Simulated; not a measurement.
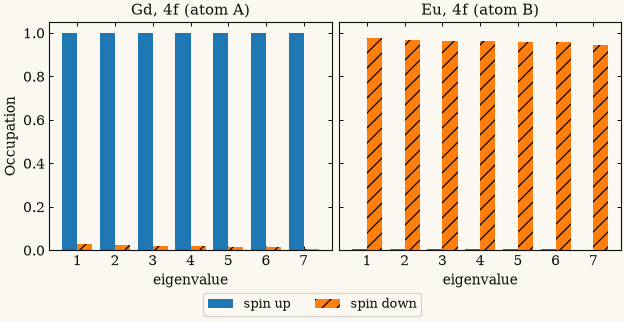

Eigenvalues of the local occupation matrix of the f shell, one panel for each unlike atom (Löwdin-orthogonalised atomic projectors).

Input of the run:

```
crystal:
  lattice:
    - [2.8014448578, 4.8522448283, 0.0]
    - [5.6028897156, 0.0, 0.0]
    - [2.8014448578, 1.6174149427, -8.9465753133]
  atoms:
    - { symbol: Ag, position: [0.253751722, 0.242851638, 0.2505813214] }
    - { symbol: Ag, position: [0.7550185624, 0.753031818, 0.7504516288] }
    - { symbol: Al, position: [0.0012997726, 0.0018753802, 0.4962235934] }
    - { symbol: Al, position: [0.4968986777, 0.4997168888, 0.0052563798] }
    - { symbol: Al, position: [0.4948464788, -0.0030451913, 0.4994854411] }
    - { symbol: Al, position: [-0.0030144861, 0.5014926754, -0.0050155587] }
    - { symbol: Al, position: [0.0052838942, 0.4987212888, 0.4991806757] }
    - { symbol: Al, position: [0.5032720639, -0.0015818559, -0.00174422] }
    - { symbol: Gd, position: [0.0646854587, 0.0590478572, 0.8169529039], spin: 7.0 }
    - { symbol: Gd, position: [0.5723958004, 0.5522397419, 0.3170010426], spin: 7.0 }
    - { symbol: Gd, position: [0.4361297741, 0.4350770695, 0.682643447], spin: 7.0 }
    - { symbol: Eu, position: [0.9412445841, 0.94202609, 0.1816680034], spin: 6.0 }
basis:
  ecutwfc: 420
kpoints:
  mp_grid: { grid: [6, 6, 4], shift: [0.0, 0.0, 0.0] }
hamiltonian:
  xc: pbesol
scf:
  occupations: { method: gaussian, width: 0.05 }
output:
  forces: true
  stress: true
  eigenvalues: true
  populations: true
  hubbard: { sites: [{ species: Eu, l: f }, { species: Gd, l: f }] }
magnetization:
  spin_polarized: true
```

Run as:
```bash
dft run input.yaml --threads 8 --pin off --max-ram 14336MiB --backend cpu --events-out ev --progress --plain --runs-dir out
```

**How many states of the shell are filled, counting eigenvalues over 0.6?**

Counting eigenvalues over 0.6 as filled, Gd (atom A) has 7 filled f states (f⁷), 7 up and 0 down; the eigenvalues sum to 7.1; Eu (atom B) has 7 filled f states (f⁷), 0 up and 7 down; the eigenvalues sum to 6.8.

The run may have settled in a state above the lowest, so this need not be the ground state. The atoms aren't at rest in this cell (largest force 0.4 eV/Å), so the relaxed material can differ. Some starting moments didn't survive the run. The k mesh is coarse for this system. Spin-orbit coupling is left out, which matters for Gd and Eu. Open shells can settle in several states, and this one need not be the lowest.

Timing: the PBEsol single point behind this (12 atoms in its input) took 2.2 min of wall time on 8 threads of Arm Neoverse V2, with a peak memory of 3.7 GiB. The host was shared with other jobs. The program was a development build.
